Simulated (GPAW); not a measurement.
**Cost against accuracy in the optics of MoS2**

How far do the settings move the optical read-outs of MoS2? The cell comes from an older database entry, whose edges can differ from later determinations, mostly by under a per cent.

Method: DFT, PBE, plane-wave PAW (GPAW data sets), scalar-relativistic, RPA, optical limit, in GPAW 26.7.0.

The database entry behind the starting cell differs from later determinations by our own check (about 0.3 % long), so it need not match the best structure at ambient conditions.

### Step 1. The structure

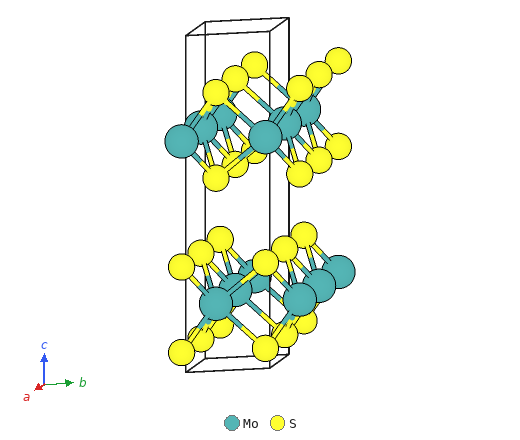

The cell as given, slightly off an axis (molybdenum teal, sulfur yellow). 3×2×1 cells are drawn.

Coordinates:

```xyz
6
Lattice="3.1690 0.0000 0.0000 -1.5845 2.7444 0.0000 0.0000 0.0000 12.3240" Properties=species:S:1:pos:R:3 pbc="T T T"
Mo    1.5845    0.9148    9.2430
Mo    0.0000    1.8296    3.0810
S     1.5845    0.9148    4.6461
S     0.0000    1.8296   10.8081
S     1.5845    0.9148    1.5159
S     0.0000    1.8296    7.6779
```

### Step 2. Dielectric function, RPA

Local fields let the induced charge screen the field inside the cell, which as a rule lowers ε, most along directions where the density is uneven.

The input, df.py:

```python
from gpaw.response.df import DielectricFunction

df = DielectricFunction('full.gpw', frequencies={'type': 'nonlinear', 'domega0': 0.03, 'omega2': 8},
                        ecut=70,
                        eta=0.12,
                        nbands=83,
                        txt='df.txt')
for direction in ['x', 'z']:
    df.get_dielectric_function(xc='RPA', direction=direction, filename=f'df_{direction}.csv')
```

On the command line:

```sh
$ OMP_NUM_THREADS=1 python df.py
```

Numbers of over 12 decimals in the logs are rounded to 6 here.

Output:

```text
Using integrator: PointIntegrator
NonLinearFrequencyDescriptor(from 0.000 to 91.912 eV, 533 points)
Nonperiodic BCs:  [False False False]
Using integrator: PointIntegrator
NonLinearFrequencyDescriptor(from 0.000 to 91.912 eV, 533 points)
Nonperiodic BCs:  [False False False]

Calculating chi0 body with:
    Ground state adapter containing:
    Number of spins: 1
    Number of kpoints: 432
    Number of irreducible kpoints: 50
    Number of completely occupied states: 26
    Number of partially occupied states: 26

    Linear response parametrization:
    q_c: [0.0, 0.0, 0.0]
[...]
Calculating chi0 optical extensions with:
    Ground state adapter containing:
    Number of spins: 1
    Number of kpoints: 432
    Number of irreducible kpoints: 50
    Number of completely occupied states: 26
    Number of partially occupied states: 26

    Linear response parametrization:
    Number of frequency points: 533
    Planewave cutoff: 70.0
    Number of bands: 83
    Number of planewaves: 149
    Broadening (eta): 0.12
Integrating chi0 head and wings.

Symmetries of q_c:
    Direct symmetries (Uq -> q): 12
    Indirect symmetries (TUq -> q): 0
In total 12 allowed symmetries.

50 groups of equivalent kpoints. 88.425926% reduction.

Integral kind: spectral function wings
```

Wall time 94 s (1 thread of Arm Neoverse V1, shared host); peak memory 0.82 GiB.

This step gave:

```
electronic dielectric constant ε∞, mean over x, y and z (by symmetry where fewer were run) : 11.05
main peak of Im epsilon, first axis                                                        : 2.999 eV
```

The Im ε has structure finer than the step of the table below, so its rows give means over 1 eV, whole bins alone (the curve runs from 0 to 14.0 eV). Peaks (eV: height): E ∥ x 3.0: 23.1; E ∥ z 2.5: 4.79, 7.6: 4.46, 9.6: 7.43.

Values under the direct gap are tails of Lorentzian lines. The Im ε by photon energy; means over each step:

```tsv
photon energy (eV)	E ∥ x	E ∥ z
1	0.493	0.0790
2	6.46	1.23
3	19.3	3.87
4	13.8	2.79
5	9.96	2.38
6	6.76	2.61
7	4.64	3.15
8	2.77	3.60
9	2.48	4.39
10	3.75	7.10
11	3.97	5.73
12	2.78	4.58
13	2.27	2.78
```

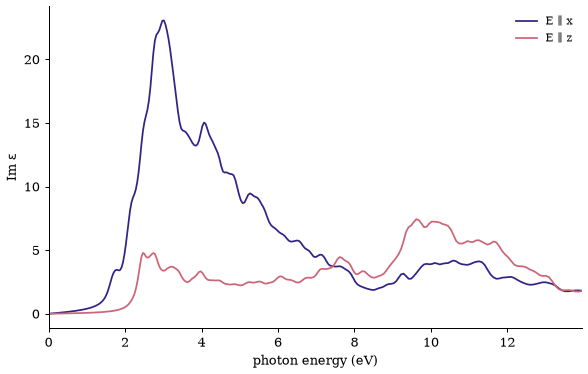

Im ε against photon energy.

### Step 3. Scissors of 0.25 eV

The gap is opened by hand; the transitions move up and the static response falls.

df.py: that of step 2 with these lines changed.

```diff
@@ -6,2 +6,3 @@
                         nbands=83,
+                        eshift=0.25,
                         txt='df.txt')
```

On the command line:

```sh
$ OMP_NUM_THREADS=1 python df.py
```

Output:

```text
Using integrator: PointIntegrator
NonLinearFrequencyDescriptor(from 0.000 to 91.912 eV, 533 points)
Nonperiodic BCs:  [False False False]
Using integrator: PointIntegrator
NonLinearFrequencyDescriptor(from 0.000 to 91.912 eV, 533 points)
Nonperiodic BCs:  [False False False]

Calculating chi0 body with:
    Ground state adapter containing:
    Number of spins: 1
    Number of kpoints: 432
    Number of irreducible kpoints: 50
    Number of completely occupied states: 26
    Number of partially occupied states: 26

    Linear response parametrization:
    q_c: [0.0, 0.0, 0.0]
[...]
Calculating chi0 optical extensions with:
    Ground state adapter containing:
    Number of spins: 1
    Number of kpoints: 432
    Number of irreducible kpoints: 50
    Number of completely occupied states: 26
    Number of partially occupied states: 26

    Linear response parametrization:
    Number of frequency points: 533
    Planewave cutoff: 70.0
    Number of bands: 83
    Number of planewaves: 149
    Broadening (eta): 0.12
Integrating chi0 head and wings.

Symmetries of q_c:
    Direct symmetries (Uq -> q): 12
    Indirect symmetries (TUq -> q): 0
In total 12 allowed symmetries.

50 groups of equivalent kpoints. 88.425926% reduction.

Integral kind: spectral function wings
```

It took 92 s on 1 thread; peak memory 0.82 GiB.

This step gave:

* electronic dielectric constant ε∞, mean over x, y and z (by symmetry where fewer were run): 10.45
* main peak of Im epsilon, first axis: 3.250 eV

The runs together, line E ∥ x. Im ε, E ∥ x against photon energy; read off at these points:

```tsv
photon energy (eV)	base run	scissors of 0.25 eV
0.00	0	0
0.50	0.151	0.115
1.00	0.395	0.280
1.50	1.42	0.674
2.00	4.99	3.43
2.50	14.9	9.48
3.00	23.1	20.8
3.26	18.9	23.2
3.50	14.4	19.3
4.00	14.5	13.5
4.50	11.8	13.8
5.00	9.20	11.0
5.50	8.97	9.43
6.00	6.50	7.37
6.50	5.76	5.86
7.00	4.48	5.07
7.50	3.71	4.23
8.00	2.64	3.53
8.50	1.88	2.06
9.00	2.38	2.12
9.50	2.81	3.12
10.00	3.91	3.69
10.50	4.07	3.90
10.59	4.19	3.98
11.00	3.88	3.95
11.50	3.37	4.12
12.00	2.88	2.76
12.50	2.34	2.69
13.00	2.48	2.35
13.50	1.78	2.23
```

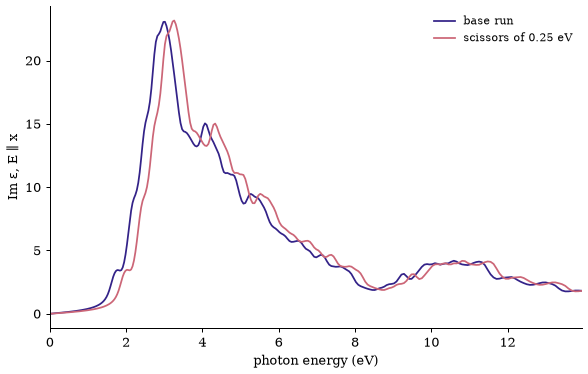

Im ε, E ∥ x, plotted against photon energy.

ε∞ goes from 11.0 to 10.5 and the main peak goes from 3.00 to 3.25 eV, at about the same cost.

### Step 4. Scissors of 0.5 eV

df.py: that of step 3 with these lines changed.

```diff
@@ -6,3 +6,3 @@
                         nbands=83,
-                        eshift=0.25,
+                        eshift=0.5,
                         txt='df.txt')
```

On the command line:

```sh
$ OMP_NUM_THREADS=1 python df.py
```

Output:

```text
Using integrator: PointIntegrator
NonLinearFrequencyDescriptor(from 0.000 to 91.912 eV, 533 points)
Nonperiodic BCs:  [False False False]
Using integrator: PointIntegrator
NonLinearFrequencyDescriptor(from 0.000 to 91.912 eV, 533 points)
Nonperiodic BCs:  [False False False]

Calculating chi0 body with:
    Ground state adapter containing:
    Number of spins: 1
    Number of kpoints: 432
    Number of irreducible kpoints: 50
    Number of completely occupied states: 26
    Number of partially occupied states: 26

    Linear response parametrization:
    q_c: [0.0, 0.0, 0.0]
[...]
Calculating chi0 optical extensions with:
    Ground state adapter containing:
    Number of spins: 1
    Number of kpoints: 432
    Number of irreducible kpoints: 50
    Number of completely occupied states: 26
    Number of partially occupied states: 26

    Linear response parametrization:
    Number of frequency points: 533
    Planewave cutoff: 70.0
    Number of bands: 83
    Number of planewaves: 149
    Broadening (eta): 0.12
Integrating chi0 head and wings.

Symmetries of q_c:
    Direct symmetries (Uq -> q): 12
    Indirect symmetries (TUq -> q): 0
In total 12 allowed symmetries.

50 groups of equivalent kpoints. 88.425926% reduction.

Integral kind: spectral function wings
```

Wall time 92 s (1 thread); peak memory 0.82 GiB.

Read-outs, printed or worked out from the files:

```
electronic dielectric constant ε∞, mean over x, y and z (by symmetry where fewer were run) : 9.932
main peak of Im epsilon, first axis                                                        : 3.500 eV
```

The runs together, line E ∥ x. Im ε, E ∥ x against photon energy; read off at these points:

```tsv
photon energy (eV)	base run	scissors of 0.5 eV
0.0	0	0
1.0	0.395	0.211
2.0	4.99	1.45
3.0	23.1	15.0
3.5	14.4	23.2
4.0	14.5	14.5
5.0	9.20	11.8
6.0	6.50	8.99
7.0	4.48	5.76
8.0	2.64	3.72
9.0	2.38	1.89
10.0	3.91	2.82
10.6	4.18	3.99
11.0	3.88	4.08
12.0	2.88	3.37
13.0	2.48	2.34
```

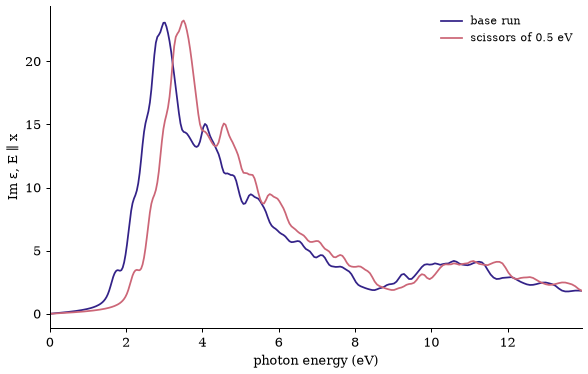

Im ε, E ∥ x against photon energy.

ε∞ goes from 11.0 to 9.93 and the main peak goes from 3.00 to 3.50 eV, at about the same cost.

### Step 5. Scissors of 0.75 eV

A scissors shift moves all empty bands up rigidly, as a cheap stand-in for the quasiparticle correction.

df.py: that of step 4 with these lines changed.

```diff
@@ -6,3 +6,3 @@
                         nbands=83,
-                        eshift=0.5,
+                        eshift=0.75,
                         txt='df.txt')
```

On the command line:

```sh
$ OMP_NUM_THREADS=1 python df.py
```

Output:

```text
Using integrator: PointIntegrator
NonLinearFrequencyDescriptor(from 0.000 to 91.912 eV, 533 points)
Nonperiodic BCs:  [False False False]
Using integrator: PointIntegrator
NonLinearFrequencyDescriptor(from 0.000 to 91.912 eV, 533 points)
Nonperiodic BCs:  [False False False]

Calculating chi0 body with:
    Ground state adapter containing:
    Number of spins: 1
    Number of kpoints: 432
    Number of irreducible kpoints: 50
    Number of completely occupied states: 26
    Number of partially occupied states: 26

    Linear response parametrization:
    q_c: [0.0, 0.0, 0.0]
[...]
Calculating chi0 optical extensions with:
    Ground state adapter containing:
    Number of spins: 1
    Number of kpoints: 432
    Number of irreducible kpoints: 50
    Number of completely occupied states: 26
    Number of partially occupied states: 26

    Linear response parametrization:
    Number of frequency points: 533
    Planewave cutoff: 70.0
    Number of bands: 83
    Number of planewaves: 149
    Broadening (eta): 0.12
Integrating chi0 head and wings.

Symmetries of q_c:
    Direct symmetries (Uq -> q): 12
    Indirect symmetries (TUq -> q): 0
In total 12 allowed symmetries.

50 groups of equivalent kpoints. 88.425926% reduction.

Integral kind: spectral function wings
```

Elapsed: 92 s, on 1 thread; peak memory 0.82 GiB.

Numbers from this step:

```
electronic dielectric constant ε∞, mean over x, y and z (by symmetry where fewer were run) : 9.475
main peak of Im epsilon, first axis                                                        : 3.751 eV
```

The runs together, line E ∥ x. Im ε, E ∥ x against photon energy; read off at these points:

```tsv
photon energy (eV)	base run	scissors of 0.75 eV
0.0	0	0
1.0	0.395	0.165
2.0	4.99	0.703
3.0	23.1	9.53
3.8	13.3	23.0
4.0	14.5	19.3
5.0	9.20	13.9
6.0	6.50	9.44
7.0	4.48	5.87
8.0	2.64	4.24
9.0	2.38	2.07
10.0	3.91	3.12
10.6	4.18	3.90
11.0	3.88	3.91
12.0	2.88	4.12
13.0	2.48	2.70
```

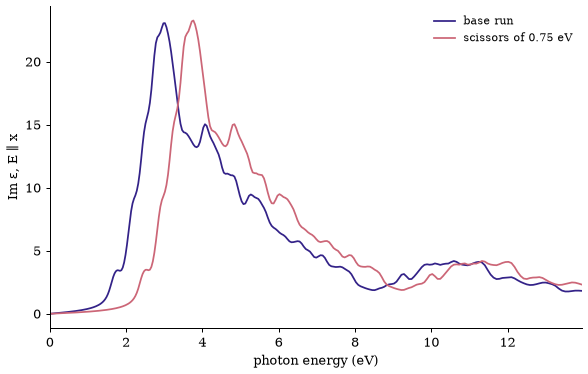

Im ε, E ∥ x against photon energy.

ε∞ goes from 11.0 to 9.48 and the main peak goes from 3.00 to 3.75 eV, at about the same cost.

### Step 6. Scissors of 1 eV

df.py: that of step 5 with these lines changed.

```diff
@@ -6,3 +6,3 @@
                         nbands=83,
-                        eshift=0.75,
+                        eshift=1,
                         txt='df.txt')
```

On the command line:

```sh
$ OMP_NUM_THREADS=1 python df.py
```

Output:

```text
Using integrator: PointIntegrator
NonLinearFrequencyDescriptor(from 0.000 to 91.912 eV, 533 points)
Nonperiodic BCs:  [False False False]
Using integrator: PointIntegrator
NonLinearFrequencyDescriptor(from 0.000 to 91.912 eV, 533 points)
Nonperiodic BCs:  [False False False]

Calculating chi0 body with:
    Ground state adapter containing:
    Number of spins: 1
    Number of kpoints: 432
    Number of irreducible kpoints: 50
    Number of completely occupied states: 26
    Number of partially occupied states: 26

    Linear response parametrization:
    q_c: [0.0, 0.0, 0.0]
[...]
Calculating chi0 optical extensions with:
    Ground state adapter containing:
    Number of spins: 1
    Number of kpoints: 432
    Number of irreducible kpoints: 50
    Number of completely occupied states: 26
    Number of partially occupied states: 26

    Linear response parametrization:
    Number of frequency points: 533
    Planewave cutoff: 70.0
    Number of bands: 83
    Number of planewaves: 149
    Broadening (eta): 0.12
Integrating chi0 head and wings.

Symmetries of q_c:
    Direct symmetries (Uq -> q): 12
    Indirect symmetries (TUq -> q): 0
In total 12 allowed symmetries.

50 groups of equivalent kpoints. 88.425926% reduction.

Integral kind: spectral function wings
```

It took 92 s on 1 thread; peak memory 0.82 GiB.

Read-outs, printed or worked out from the files:

```
electronic dielectric constant ε∞, mean over x, y and z (by symmetry where fewer were run) : 9.071
main peak of Im epsilon, first axis                                                        : 4.001 eV
```

The runs together, line E ∥ x. Table of Im ε, E ∥ x by photon energy; read off at these points:

```tsv
photon energy (eV)	base run	scissors of 1 eV
0.0	0	0
1.0	0.395	0.132
2.0	4.99	0.462
3.0	23.1	5.07
4.0	14.5	23.3
5.0	9.20	14.5
6.0	6.50	9.25
7.0	4.48	6.52
8.0	2.64	4.51
9.0	2.38	2.65
10.0	3.91	2.40
10.6	4.18	3.13
11.0	3.88	3.92
12.0	2.88	3.90
13.0	2.48	2.88
```

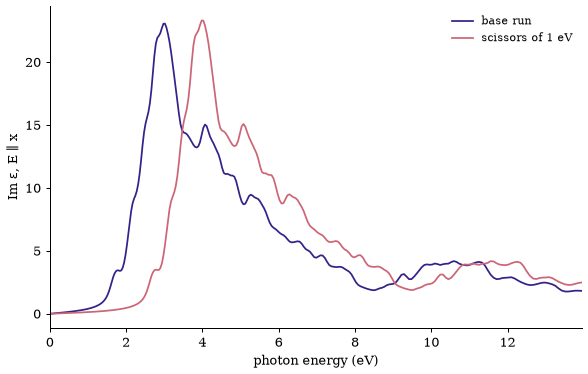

Im ε, E ∥ x, plotted against photon energy.

ε∞ goes from 11.0 to 9.07 and the main peak goes from 3.00 to 4.00 eV, at about the same cost.

### Step 7. Scissors of 1.5 eV

df.py: that of step 6 with these lines changed.

```diff
@@ -6,3 +6,3 @@
                         nbands=83,
-                        eshift=1,
+                        eshift=1.5,
                         txt='df.txt')
```

On the command line:

```sh
$ OMP_NUM_THREADS=1 python df.py
```

Output:

```text
Using integrator: PointIntegrator
NonLinearFrequencyDescriptor(from 0.000 to 91.912 eV, 533 points)
Nonperiodic BCs:  [False False False]
Using integrator: PointIntegrator
NonLinearFrequencyDescriptor(from 0.000 to 91.912 eV, 533 points)
Nonperiodic BCs:  [False False False]

Calculating chi0 body with:
    Ground state adapter containing:
    Number of spins: 1
    Number of kpoints: 432
    Number of irreducible kpoints: 50
    Number of completely occupied states: 26
    Number of partially occupied states: 26

    Linear response parametrization:
    q_c: [0.0, 0.0, 0.0]
[...]
Calculating chi0 optical extensions with:
    Ground state adapter containing:
    Number of spins: 1
    Number of kpoints: 432
    Number of irreducible kpoints: 50
    Number of completely occupied states: 26
    Number of partially occupied states: 26

    Linear response parametrization:
    Number of frequency points: 533
    Planewave cutoff: 70.0
    Number of bands: 83
    Number of planewaves: 149
    Broadening (eta): 0.12
Integrating chi0 head and wings.

Symmetries of q_c:
    Direct symmetries (Uq -> q): 12
    Indirect symmetries (TUq -> q): 0
In total 12 allowed symmetries.

50 groups of equivalent kpoints. 88.425926% reduction.

Integral kind: spectral function wings
```

Elapsed: 92 s, on 1 thread; peak memory 0.82 GiB.

Read-outs, printed or worked out from the files:

```
electronic dielectric constant ε∞, mean over x, y and z (by symmetry where fewer were run) : 8.383
main peak of Im epsilon, first axis                                                        : 4.502 eV
```

The runs together, line E ∥ x. Im ε, E ∥ x against photon energy; read off at these points:

```tsv
photon energy (eV)	base run	scissors of 1.5 eV
0.0	0	0
1.0	0.395	0.0900
2.0	4.99	0.260
3.0	23.1	1.49
4.0	14.5	15.0
4.5	11.8	23.4
5.0	9.20	14.7
6.0	6.50	11.9
7.0	4.48	9.01
8.0	2.64	5.78
9.0	2.38	3.73
10.0	3.91	1.90
10.6	4.18	2.62
11.0	3.88	2.83
12.0	2.88	4.09
13.0	2.48	3.39
```

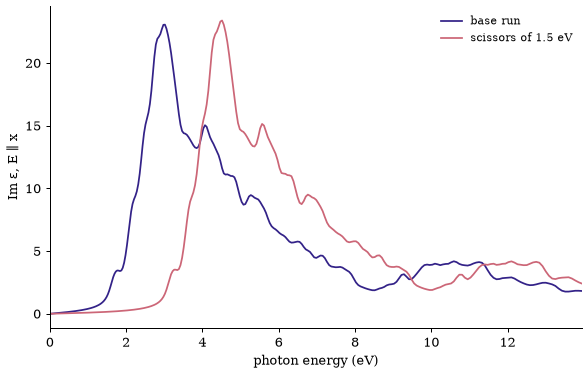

Im ε, E ∥ x, plotted against photon energy.

ε∞ goes from 11.0 to 8.38 and the main peak goes from 3.00 to 4.50 eV, at about the same cost.

### Step 8. Runs side by side

Times are for 1 thread of Arm Neoverse V1, shared host. Results by setting:

```tsv
no.	run	electronic dielectric constant ε∞, mean over x, y and z (by symmetry where fewer were run)	main peak of Im epsilon, first axis (eV)	time	memory (GiB)
1	dielectric function, RPA	11.05	2.999	94 s	0.82
2	scissors of 0.25 eV	10.45	3.250	92 s	0.82
3	scissors of 0.5 eV	9.932	3.500	92 s	0.82
4	scissors of 0.75 eV	9.475	3.751	92 s	0.82
5	scissors of 1 eV	9.071	4.001	92 s	0.82
6	scissors of 1.5 eV	8.383	4.502	92 s	0.82
```

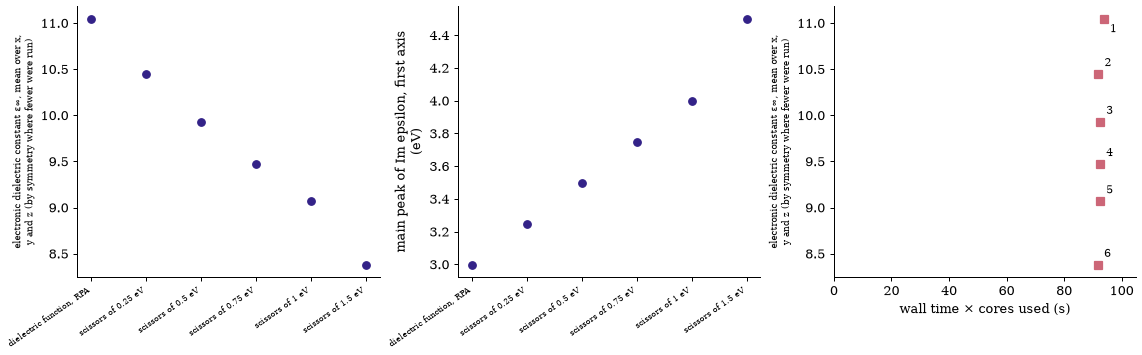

The series as plots; the last panel sets the first result against cost, with the runs numbered as in the table.

### Step 9. Outcome

```
electronic dielectric constant ε∞, mean over x, y and z (by symmetry where fewer were run) (RPA) : 11.0
main peak of Im epsilon, first axis                                                              : 3.00 eV
```

In words: ε∞ moves most in “scissors of 1.5 eV” (-24 %), “scissors of 1 eV” (-18 %) and “scissors of 0.75 eV” (-14 %). Local fields change the static value along x from 14.62 to 13.63 (-7 %). Across the runs of step 8 the electronic dielectric constant ε∞, mean over x, y and z (by symmetry where fewer were run) runs from 8.38 (scissors of 1.5 eV) to 11.0 (dielectric function, RPA). Excitons and phonon-assisted transitions are missing; PBE gaps are as a rule too small, which pulls the onset down and ε∞ up. The sum runs over mesh points, so small or evenly spaced maxima can still be ripples of the mesh. In this version of GPAW the matrix elements of the optical limit are incomplete, which can lower ε − 1 by up to a tenth where first-row anions or d states rule, and shift it by more in d metals.

[Machine, clock and banner lines and Python warnings are left out of the logs.]

[Logs are printed without paths, hosts, clocks, repeated set-up lines and the standing remarks that a program may print on its own settings, such as how far it seeks lower states.]

[Hosts, paths, dates, database ids (printed as entryN), source tags and the programs' standing remarks are cut or masked in the printed files.]
